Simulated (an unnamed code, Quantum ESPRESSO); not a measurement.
# PmS (Fm-3m): what goes wrong in a phonon run

Wanted: the program's answer to mistakes in the inputs for PmS (Fm-3m).

Method: DFT PBE, scalar-relativistic, plane waves, PseudoDojo norm-conserving, 4f in core pseudopotentials, in Quantum ESPRESSO 7.5.

### 1. The structure

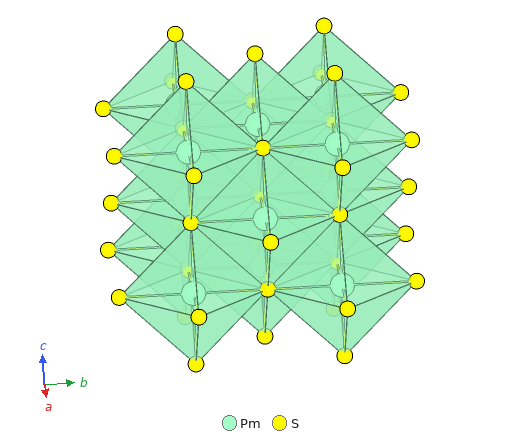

Start, viewed slightly off an axis; promethium light green, sulfur yellow. This picture shows the conventional cell, with its axes. Some periodic images of atoms are drawn too.

### 2. Self-consistent run for the response

Perturbation theory inherits every error of the wavefunctions, so the threshold is set near the limit of the arithmetic. Occupations are smeared.

scf.in

```
&CONTROL
  calculation = 'scf'
  prefix      = 'x'
  outdir      = './tmp'
  pseudo_dir  = './pseudo'
  tprnfor     = .true.
  tstress     = .true.
/
&SYSTEM
  ibrav       = 0
  nat         = 2
  ntyp        = 2
  ecutwfc     = 44.0
  occupations = 'smearing'
  smearing    = 'mv'
  degauss     = 0.02
/
&ELECTRONS
  conv_thr         = 1.0d-12
  mixing_beta      = 0.7
  electron_maxstep = 100
/
ATOMIC_SPECIES
 Pm    144.9128  Pm.upf
 S      32.0600  S.upf
CELL_PARAMETERS angstrom
    -2.848040510    0.000000000    2.848040510
     0.000000000    2.848040510    2.848040510
    -2.848040510    2.848040510    0.000000000
ATOMIC_POSITIONS crystal
 Pm     0.000000000   0.000000000   0.000000000
 S      0.500000000   0.500000000   0.500000000
K_POINTS automatic
 12 12 12 0 0 0
```

Launch:

```
$ OMP_NUM_THREADS=1 mpirun -n 4 pw.x -nk 4 -in scf.in > scf.out
```

What it wrote:

```text
[banners, grids, parts of the stress and lines that vanish by symmetry left out]
Program PWSCF v.7.5
     Message from routine setup:
     using ibrav=0 with symmetry is DISCOURAGED, use correct ibrav instead
[...]
kinetic-energy cutoff     =      44.0000  Ry
     charge density cutoff     =     176.0000  Ry
     scf convergence threshold =      1.0E-12
[...]
Exchange-correlation= PBE
                           (   1   4   3   4   0   0   0)
[...]
48 Sym. Ops., with inversion, found
[...]
number of k points=    72  Marzari-Vanderbilt smearing, width (Ry)=  0.0200
[...]
End of self-consistent calculation
[...]
the Fermi energy is    12.1670 ev
!    total energy              =    -100.40152039 Ry
[...]
convergence has been achieved in  12 iterations
[...]
atom    1 type  1   force =     0.00000000    0.00000000   -0.00000000
     atom    2 type  2   force =     0.00000000    0.00000000   -0.00000000
     Total force =     0.000000     Total SCF correction =     0.000000
[...]
total   stress  (Ry/bohr**3)                   (kbar)     P=       -0.51
[...]
XML data file, charge density, pseudopotentials, collected wavefunctions

   JOB DONE.
```

Run time: 8.8 s. Hardware: 4 MPI ranks of Arm Neoverse V2, shared host; 35 s of CPU time.

This step gave:

```
volume per atom   : 23.10 Å³
pressure          : -0.05100 GPa
gap on the k-mesh : 0 eV
```

The cell stands at -0.051 GPa, close enough for phonons.

### 3. Linear response at Γ

At q = 0 one unit cell holds all displacements; symmetry groups them into irreducible representations that are solved one by one. With smeared occupations no response to a homogeneous field can be asked.

ph.in

```
phonons
&INPUTPH
  prefix       = 'x'
  outdir       = './tmp'
  fildyn       = 'g.dyn'
  tr2_ph       = 1.0d-18
  alpha_mix(1) = 0.4
  nmix_ph      = 8
/
0.000000000 0.000000000 0.000000000
```

Launch:

```
$ OMP_NUM_THREADS=1 mpirun -n 4 ph.x -nk 4 -in ph.in > ph.out
```

What it wrote:

```text
[banners, grids, parts of the stress and lines that vanish by symmetry left out]
[banner, memory and clock lines left out]
Program PHONON v.7.5

     ./tmp/x.save/

     IMPORTANT: XC functional enforced from input :
     Exchange-correlation= PBE
                           (   1   4   3   4   0   0   0)
     Any further DFT definition will be discarded
     Please, verify this is what you really want

     G-vector sticks info

     Reading collected, re-writing distributed wavefunctions in ./tmp/

     Number and degeneracy of irreps per q-point
       N         xq(1)         xq(2)         xq(3)   N irreps
       1   0.000000000   0.000000000   0.000000000       2
        3   3

     Calculation of q =    0.0000000   0.0000000   0.0000000

Possibly too few bands at point    1   0.00000   0.00000   0.00000

     phonons

     bravais-lattice index     =            0
     lattice parameter (alat)  =       7.6113  a.u.
     unit-cell volume          =     311.7921 (a.u.)^3
     number of atoms/cell      =            2
     number of atomic types    =            2
     kinetic-energy cut-off    =      44.0000  Ry
     charge density cut-off    =     176.0000  Ry
     convergence threshold     =      1.0E-18
     beta                      =       0.4000
     number of iterations used =            8
     Exchange-correlation= PBE
                           (   1   4   3   4   0   0   0)

     celldm(1)=    7.61132  celldm(2)=    0.00000  celldm(3)=    0.00000
     celldm(4)=    0.00000  celldm(5)=    0.00000  celldm(6)=    0.00000

     crystal axes: (cart. coord. in units of alat)
               a(1) = ( -0.7071  0.0000  0.7071 )
               a(2) = (  0.0000  0.7071  0.7071 )
               a(3) = ( -0.7071  0.7071  0.0000 )

     reciprocal axes: (cart. coord. in units 2 pi/alat)
               b(1) = ( -0.7071 -0.7071  0.7071 )
               b(2) = (  0.7071  0.7071  0.7071 )
               b(3) = ( -0.7071  0.7071 -0.7071 )

     Atoms inside the unit cell:

     Cartesian axes

     site n.  atom      mass           positions (alat units)
        1  Pm    144.9128   tau(    1) = (    0.00000    0.00000    0.00000  )
        2  S      32.0600   tau(    2) = (   -0.70711    0.70711    0.70711  )

     Computing dynamical matrix for
                    q = (   0.0000000   0.0000000   0.0000000 )

     49 Sym.Ops. (with q -> -q+G )

     G cutoff =  258.2694  (  12339 G-vectors)     FFT grid: ( 36, 36, 36)

     number of k points=    72  Marzari-Vanderbilt smearing, width (Ry)=  0.0200
                       cart. coord. in units 2pi/alat
        k(    1) = (   0.0000000   0.0000000   0.0000000), wk =   0.0011574
        k(    2) = (  -0.0589256   0.0589256  -0.0589256), wk =   0.0092593
        k(    3) = (  -0.1178511   0.1178511  -0.1178511), wk =   0.0092593
        [... further k-points left out ...]

     PseudoPot. # 1 for Pm read from file:
     ./pseudo/Pm.upf
     Pseudo is Norm-conserving + core correction, Zval = 11.0
     Using radial grid of 1734 points,  7 beta functions with:
                l(1) =   0
                l(2) =   0
                l(3) =   1
                l(4) =   1
                l(5) =   2
                l(6) =   2
                l(7) =   3

     PseudoPot. # 2 for S  read from file:
     ./pseudo/S.upf
     Pseudo is Norm-conserving + core correction, Zval =  6.0
     Using radial grid of 1148 points,  6 beta functions with:
                l(1) =   0
                l(2) =   0
                l(3) =   1
                l(4) =   1
                l(5) =   2
                l(6) =   2

     Mode symmetry, O_h (m-3m)  point group:

     Atomic displacements:
     There are    2 irreducible representations

     Representation     1      3 modes -  To be done

     Representation     2      3 modes -  To be done

     Alpha used in Ewald sum =   1.7000

     Representation #   1 modes #   1   2   3

     Self-consistent Calculation
      thresh= 1.000E-02 alpha_mix =  0.400 |ddv_scf|^2 =  2.629E-07
      thresh= 5.127E-05 alpha_mix =  0.400 |ddv_scf|^2 =  1.320E-08
      thresh= 1.149E-05 alpha_mix =  0.400 |ddv_scf|^2 =  7.907E-10
      thresh= 2.812E-06 alpha_mix =  0.400 |ddv_scf|^2 =  1.528E-11
      thresh= 3.909E-07 alpha_mix =  0.400 |ddv_scf|^2 =  4.009E-13
      thresh= 6.332E-08 alpha_mix =  0.400 |ddv_scf|^2 =  6.812E-14
      thresh= 2.610E-08 alpha_mix =  0.400 |ddv_scf|^2 =  4.839E-16
      thresh= 2.200E-09 alpha_mix =  0.400 |ddv_scf|^2 =  1.904E-18
      thresh= 1.380E-10 alpha_mix =  0.400 |ddv_scf|^2 =  4.338E-19

     End of self-consistent calculation

     Convergence has been achieved

     Representation #   2 modes #   4   5   6

     Self-consistent Calculation
      thresh= 1.000E-02 alpha_mix =  0.400 |ddv_scf|^2 =  7.219E-07
      thresh= 8.497E-05 alpha_mix =  0.400 |ddv_scf|^2 =  4.796E-08
      thresh= 2.190E-05 alpha_mix =  0.400 |ddv_scf|^2 =  1.927E-09
      thresh= 4.390E-06 alpha_mix =  0.400 |ddv_scf|^2 =  9.445E-11
      thresh= 9.718E-07 alpha_mix =  0.400 |ddv_scf|^2 =  1.145E-12
      thresh= 1.070E-07 alpha_mix =  0.400 |ddv_scf|^2 =  1.832E-13
      thresh= 4.280E-08 alpha_mix =  0.400 |ddv_scf|^2 =  1.606E-15
      thresh= 4.008E-09 alpha_mix =  0.400 |ddv_scf|^2 =  4.591E-18
      thresh= 2.143E-10 alpha_mix =  0.400 |ddv_scf|^2 =  9.919E-19

     End of self-consistent calculation

     Convergence has been achieved

     Number of q in the star =    1
     List of q in the star:
          1   0.000000000   0.000000000   0.000000000

     Diagonalizing the dynamical matrix

     q = (    0.000000000   0.000000000   0.000000000 )

 **************************************************************************
     freq (    1) =      -0.007930 [THz] =      -0.264512 [cm-1]
     freq (    2) =      -0.007930 [THz] =      -0.264512 [cm-1]
     freq (    3) =      -0.007930 [THz] =      -0.264512 [cm-1]
     freq (    4) =       7.802705 [THz] =     260.270236 [cm-1]
     freq (    5) =       7.802705 [THz] =     260.270236 [cm-1]
     freq (    6) =       7.802705 [THz] =     260.270236 [cm-1]
 **************************************************************************

     Mode symmetry, O_h (m-3m)  point group:

     freq (   1-   3) =         -0.3  [cm-1]   --> T_1u G_15  G_4- I
     freq (   4-   6) =        260.3  [cm-1]   --> T_1u G_15  G_4- I
```

Wall time 84 s (4 MPI ranks); 5.6 min of CPU time.

This step gave:

| Quantity | Value |
| --- | --- |
| largest acoustic frequency at the zone centre before the sum rule | -0.26 cm⁻¹ |
| highest optical zone-centre mode (no LO-TO term) | 260.3 cm⁻¹ |
| lowest optical zone-centre mode | 260.3 cm⁻¹ |

The acoustic modes at Γ come out as far as 0.3 cm⁻¹ from zero, where they should vanish, a small numerical error.

### 4. Ground state: an atom off its rest

scf.in, as its differences from that of step 2:

```diff
@@ -18,5 +18,5 @@
 &ELECTRONS
-  conv_thr         = 1.0d-12
+  conv_thr         = 1.0d-10
   mixing_beta      = 0.7
-  electron_maxstep = 100
+  electron_maxstep = 60
 /
@@ -30,3 +30,3 @@
 ATOMIC_POSITIONS crystal
- Pm     0.000000000   0.000000000   0.000000000
+ Pm    -0.035111860   0.035111860  -0.017555930
  S      0.500000000   0.500000000   0.500000000
```

Launch:

```
$ OMP_NUM_THREADS=1 mpirun -n 4 pw.x -nk 4 -in scf.in > scf.out
```

What it wrote:

```text
[banners, grids, parts of the stress and lines that vanish by symmetry left out]
[banner, memory and clock lines left out]
Program PWSCF v.7.5

[...]
kinetic-energy cutoff     =      44.0000  Ry
     charge density cutoff     =     176.0000  Ry
     scf convergence threshold =      1.0E-10
[...]
Exchange-correlation= PBE
                           (   1   4   3   4   0   0   0)
[...]
2 Sym. Ops. (no inversion) found
[...]
number of k points=   476  Marzari-Vanderbilt smearing, width (Ry)=  0.0200
[...]
c_bands:  1 eigenvalues not converged
[...]
End of self-consistent calculation
[...]
the Fermi energy is    12.1482 ev
!    total energy              =    -100.39541052 Ry
[...]
convergence has been achieved in   9 iterations
[...]
atom    1 type  1   force =    -0.03970171   -0.01238215   -0.00000000
     atom    2 type  2   force =     0.03970171    0.01238215    0.00000000
     Total force =     0.058814     Total SCF correction =     0.000004
[...]
total   stress  (Ry/bohr**3)                   (kbar)     P=        8.82
[...]
XML data file, charge density, pseudopotentials, collected wavefunctions
```

Run time: 43 s. Hardware: 4 MPI ranks.

The run ended normally, but on settings that are not sound.

The fault: an atom off its rest; the pressure is 0.882 GPa against -0.05100 GPa in the sound run.

Away from a minimum forces act and symmetry drops; the atoms have to be relaxed first.

### 5. Linear response at Γ: an atom off its rest

The response is run on the faulty ground state of the step before.

It starts from a fresh copy of the ground state of step 4.

ph.in

```
phonons
&INPUTPH
  prefix       = 'x'
  outdir       = './tmp'
  fildyn       = 'b.dyn'
  tr2_ph       = 1.0d-18
  alpha_mix(1) = 0.4
  nmix_ph      = 8
  niter_ph     = 50
/
0.000000000 0.000000000 0.000000000
```

Launch:

```
$ OMP_NUM_THREADS=1 mpirun -n 4 ph.x -nk 4 -in ph.in > ph.out
```

What it wrote:

```text
[banners, grids, parts of the stress and lines that vanish by symmetry left out]
[banner, memory and clock lines left out]
Program PHONON v.7.5

[...]
Exchange-correlation= PBE
                           (   1   4   3   4   0   0   0)
[...]
kinetic-energy cut-off    =      44.0000  Ry
     charge density cut-off    =     176.0000  Ry
     convergence threshold     =      1.0E-18
[...]
Exchange-correlation= PBE
                           (   1   4   3   4   0   0   0)
[...]
q = (   0.0000000   0.0000000   0.0000000 )
      3 Sym.Ops. (with q -> -q+G )
     G cutoff =  258.2694  (  12339 G-vectors)     FFT grid: ( 36, 36, 36)
     number of k points=   476  Marzari-Vanderbilt smearing, width (Ry)=  0.0200
[...]
Mode symmetry, C_s (m)     point group:
[...]
Representation #   1 mode #   1
[...]
End of self-consistent calculation
     Convergence has been achieved
     Representation #   2 mode #   2
[...]
End of self-consistent calculation
     Convergence has been achieved
     Representation #   3 mode #   3
[...]
Pert. #  1: Fermi energy shift (Ry) =    -5.1065E-03     7.7548E-26

      thresh= 8.477E-06 alpha_mix =  0.400 |ddv_scf|^2 =  1.505E-10
```

Run time: 4 min. Hardware: 4 MPI ranks.

The run was cut off at its time limit.

The fault: an atom off its rest.

Away from a minimum forces act and symmetry drops; the atoms have to be relaxed first.

### 6. Zone-centre response: a field response of a metal

It starts from a fresh copy of the ground state of step 2.

ph.in, as its differences from that of step 5:

```diff
@@ -6,5 +6,5 @@
   tr2_ph       = 1.0d-18
+  epsil        = .true.
   alpha_mix(1) = 0.4
   nmix_ph      = 8
-  niter_ph     = 50
 /
```

What it wrote:

```text
[banner, memory and clock lines left out]
Program PHONON v.7.5

     ./tmp/x.save/

     IMPORTANT: XC functional enforced from input :
     Exchange-correlation= PBE
                           (   1   4   3   4   0   0   0)
     Any further DFT definition will be discarded
     Please, verify this is what you really want

     G-vector sticks info

     Reading collected, re-writing distributed wavefunctions in ./tmp/

 %%%%%%%%%%%%%%%%%%%%%%%%%%%%%%%%%%%%%%%%%%%%%%%%%%%%%%%%%%%%%%%%%%%%%%%%%%%%%%
     Error in routine phq_readin (1):
     no elec. field with metals
 %%%%%%%%%%%%%%%%%%%%%%%%%%%%%%%%%%%%%%%%%%%%%%%%%%%%%%%%%%%%%%%%%%%%%%%%%%%%%%

     stopping ...
[abort message of the MPI launcher left out]
[abort message of the MPI launcher left out]
```

Wall time 0.71 s (4 MPI ranks).

The program refused the input: “Error in routine phq_readin (1): no elec. field with metals”.

The fault: a field response of a metal.

A metal screens a static field, so ε∞ and Born charges aren't defined; the key has to go.

### 7. Summary of results

```yaml
an_atom_off_its_rest_pw_x: ran to the end; the pressure is 0.882 GPa against -0.05100 GPa in the sound run
an_atom_off_its_rest_ph_x: cut off at the time limit
a_field_response_of_a_metal_ph_x: refused: Error in routine phq_readin (1): no elec. field with metals
```

What this shows: An error message ends the chain for a field response of a metal. With an atom off its rest the run met its time limit without a result.

[Host names and launcher messages were left out of these logs when they were recorded.]

[Logs are printed without paths, hosts, clocks, repeated set-up lines and the standing remarks that a program may print on its own settings, such as how far it seeks lower states.]

[Hosts, paths, dates, database ids (printed as entryN), source tags and the programs' standing remarks are cut or masked in the printed files.]
